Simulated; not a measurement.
## Energy of MgO along an even scaling of the cell

System: MgO (8 atoms in the cell).
Method: DFT PBE, scalar-relativistic, plane waves, PAW, PAW set soft_1, no spin polarisation.

The 6 runs differ only in the geometry, by an even scaling of the cell at fixed fractional positions. The structure derives from a Materials Project entry.

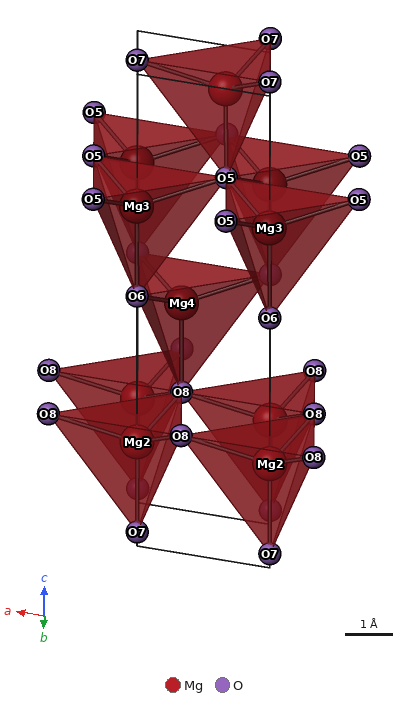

Figure 1. The structure of run 4 (polyhedral view of the cell of the calculation, seen at an oblique angle; polyhedra are completed across the faces of the cell; atoms are numbered from 1 in the order of the input).

**Input of run 4**
```yaml
crystal:
  lattice:
    - [3.307754712, 0.0, 0.0]
    - [-1.653877356, 2.86459961, 0.0]
    - [0.0, 0.0, 10.6011620772]
  atoms:
    - { symbol: Mg, position: [0.334332723, 0.6686654461, 0.9694906392] }
    - { symbol: Mg, position: [-2.23525e-05, -4.47051e-05, 0.2208211786] }
    - { symbol: Mg, position: [0.0037615231, 0.0075230462, 0.7208211786] }
    - { symbol: Mg, position: [0.6669336735, 0.3338673471, 0.4694906392] }
    - { symbol: O, position: [0.3275255583, 0.6550511167, 0.7800420079] }
    - { symbol: O, position: [-0.0005881109, -0.0011762217, 0.5296443544] }
    - { symbol: O, position: [-0.001311889, -0.002623778, 0.0296443544] }
    - { symbol: O, position: [0.6667701969, 0.3335403937, 0.2800420079] }
basis:
  ecutwfc: 520.0
kpoints:
  mp_grid: { grid: [9, 9, 2] }
hamiltonian:
  xc: pbe
  pseudopotentials: { kind: paw, paw: { folder: soft_1 } }
scf:
  occupations: { method: gaussian, width: 0.05 }
output:
  forces: true
  stress: true
  eigenvalues: true
```

Command:
```bash
dft run input.yaml --threads 2 --pin off --max-ram 4096MiB --backend cpu --events-out ev --progress --plain --runs-dir out
```

Run 2 differs from it as follows:
```diff
-    - [3.307754712, 0.0, 0.0]
-    - [-1.653877356, 2.86459961, 0.0]
-    - [0.0, 0.0, 10.6011620772]
+    - [3.2532979747, 0.0, 0.0]
+    - [-1.6266489874, 2.8174386921, 0.0]
+    - [0.0, 0.0, 10.4266313914]
```

**Results, with one run withheld**

```tsv
run	volume per atom (Å³)	free energy per atom, from the lowest run given (meV)	pressure (GPa)	gap on the mesh (eV)
1	11.353	26.92	10.19	3.89
2	11.946	?	?	?
3	12.249	0.00	0.06	3.46
4	12.556	2.53	−2.64	3.33
5	12.873	10.20	−5.08	3.20
6	13.191	22.46	−7.24	3.07
```

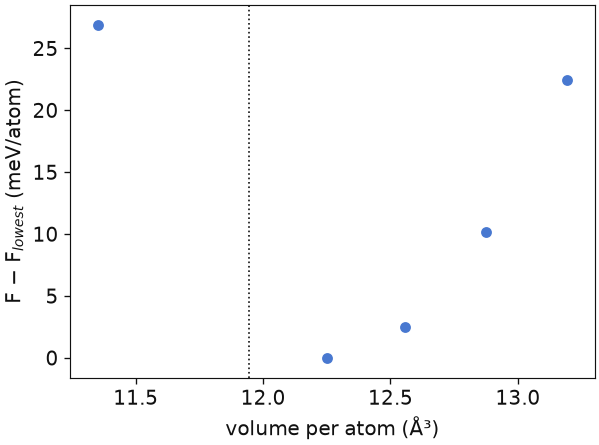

Figure 2. Free energy per atom of the runs given; the dotted line marks run 2.

Fit the runs given and predict run 2.

A cubic polynomial in V^(−2/3) (the Birch–Murnaghan form), fitted to the 5 runs given, misses them by at most 0.01 meV per atom. With x = V^(−2/3) − 0.18649 Å⁻², it reads F = 0.74541 − 908.48 x + 2.7712e+05 x² + 64986 x³ (meV per atom). At run 2 it gives 2.90 meV per atom, and the run itself gives 2.90. The slope of the fit gives a pressure −dF/dV of 3.07 GPa there, and the run prints 3.07 GPa. The fit has its minimum at 12.255 Å³ per atom, where V d²F/dV² gives 114 GPa. Cell shape and fractional positions are held, so this is the stiffness under even scaling; the relaxed bulk modulus wasn't computed. The gap on the mesh goes, without turning, from 3.89 eV in run 1 to 3.07 eV in run 6; run 2 has 3.60 eV. These are gaps of this functional on this mesh, which can miss the band edges; they aren't the measured gap.

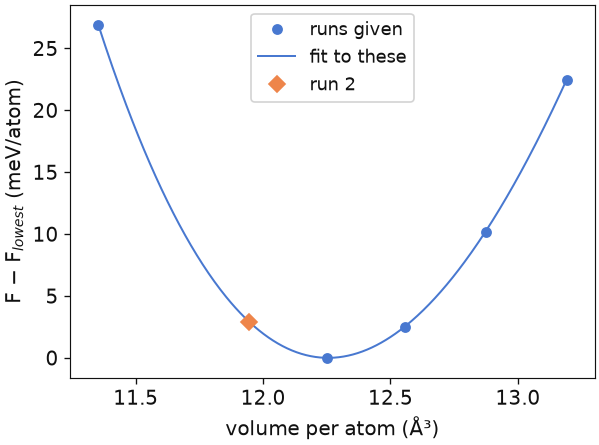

Figure 3. The fit and the withheld run.

**Output, shortened to warnings, some set-up lines, iterations and results (run 2)**
```
Basis set: ecut = 520 eV, 2535 PW (Γ), exchange–correlation on 50×50×160 points (8 copies of the dense FFT grid, shifted against one another)
Symmetry: 2 space group operations
k-points: 50 of 162 (time reversal used)
Initial density: superposition of atomic densities (chi_scale 0.1, normalization cell, long waves kept (reshape's long-wave potential 0.00 eV rms))
[...]
SCF iter   1: F=—  HF=-9976.456601 eV  |F-HF|=—  |Δ(HF+E_count)|=         —  Δρ=6.99e-2  dr2=3.92e0  ethr=3.10e-3  ⟨swp⟩=6.3  Hψ=8977  notcnv=0  defer=1
SCF iter   2: F=—  HF=-9975.868710 eV  |F-HF|=—  |Δ(HF+E_count)|=   5.88e-1  Δρ=3.66e-2  dr2=1.29e0  ethr=3.10e-3  ⟨swp⟩=2.3  Hψ=3788  notcnv=0  defer=187
SCF iter   3: F=—  HF=-9975.823418 eV  |F-HF|=—  |Δ(HF+E_count)|=   4.53e-2  Δρ=6.34e-3  dr2=5.32e-2  ethr=2.01e-3  ⟨swp⟩=3.0  Hψ=3426  notcnv=0  defer=187
SCF iter   4: F=—  HF=-9975.837488 eV  |F-HF|=—  |Δ(HF+E_count)|=   1.41e-2  Δρ=1.49e-3  dr2=1.47e-3  ethr=8.31e-5  ⟨swp⟩=2.0  Hψ=2626  notcnv=0  defer=187
SCF iter   5: F=—  HF=-9975.840188 eV  |F-HF|=—  |Δ(HF+E_count)|=   2.70e-3  Δρ=2.64e-4  dr2=2.77e-5  ethr=2.29e-6  ⟨swp⟩=2.0  Hψ=3426  notcnv=0  defer=87
SCF iter   6: F=—  HF=-9975.840427 eV  |F-HF|=—  |Δ(HF+E_count)|=   2.39e-4  Δρ=6.90e-5  dr2=3.09e-6  ethr=4.32e-8  ⟨swp⟩=2.0  Hψ=3500  notcnv=0  defer=87
SCF iter   7: F=—  HF=-9975.840429 eV  |F-HF|=—  |Δ(HF+E_count)|=   2.75e-6  Δρ=1.92e-5  dr2=2.20e-7  ethr=4.83e-9  ⟨swp⟩=2.0  Hψ=3313  notcnv=0  defer=87
SCF iter   8: F=-9975.840430 eV  HF=-9975.840430 eV  |F-HF|=8.78e-9  |Δ(HF+E_count)|=   2.03e-7  Δρ=3.80e-6  dr2=1.06e-8  ethr=1.56e-10  ⟨swp⟩=9.8  Hψ=8670  notcnv=0
SCF 1 converged in 8 iterations: F = -9975.840430 eV  dr2 = 1.06e-8
SCF converged after 8 iterations
Free energy (F): -9975.840430 eV
Harris-Foulkes:  -9975.840430 eV  (|F-HF|=8.78e-9)
Internal energy: -9975.840430 eV  (E = F + TS)
E sigma→0 (E₀):  -9975.840430 eV
Fermi energy:    6.454045 eV
--- Per-component energies (eV) ---
  E_band       = -1348.151107
  E_kinetic    = 967.147234
  E_local      = -7847.760061  (includes V_loc(G=0)·N_el)
  E_nonlocal   = 988.798341
  E_hartree    = 2698.188464
  E_xc         = -399.527798
  E_vxc        = -511.439837  (∫ρ·V_xc dr)
  E_paw        = -1852.501642  (= ΣΔE_a)
  E_vpaw       = -341.270617  (= ΣTr[D̂ρ^β])
  E_aug_tail   = 0.000906  (compensation charges beyond the density's cutoff)
  E_ewald      = -4530.185874
  E_smearing   = -0.000000  (= −TS)
  E_closure    = 0.000000  (closes the sum)
  Σ components = -9975.840430   (vs F -9975.840430, Δ=0.00e0)
--- Forces (eV/Å), atoms counted from 1 ---
  atom   1  Mg     0.00000000    -0.12521292     0.00327261
  atom   2  Mg    -0.00000000     0.00357383     0.00070352
  atom   3  Mg     0.00000000    -0.54434491    -0.02830529
  atom   4  Mg     0.00000000    -0.03607437     0.00724656
  atom   5  O     -0.00000000     0.55114600     0.02186679
  atom   6  O     -0.00000000     0.04940798     0.00173128
  atom   7  O     -0.00000000     0.11034199     0.00245152
  atom   8  O      0.00000000    -0.00883845    -0.00886375
  max |Σ_I F_I| component: 1.03e-4 eV/Å
--- Stress (GPa, compression-positive) ---
        2.515335      -0.000000      -0.000000
       -0.000000       3.755371       0.562754
       -0.000000       0.562754       2.941652
  P = ⅓ Tr σ = 3.0708 GPa (30.708 kbar)
```

Run times: 6 timed runs behind this (PBE single point; inputs of 8 atoms) took 19 to 21 s of wall time each (median 20 s), on 2 threads of Arm Neoverse N1. The hosts were shared with other jobs. The program was a development build.
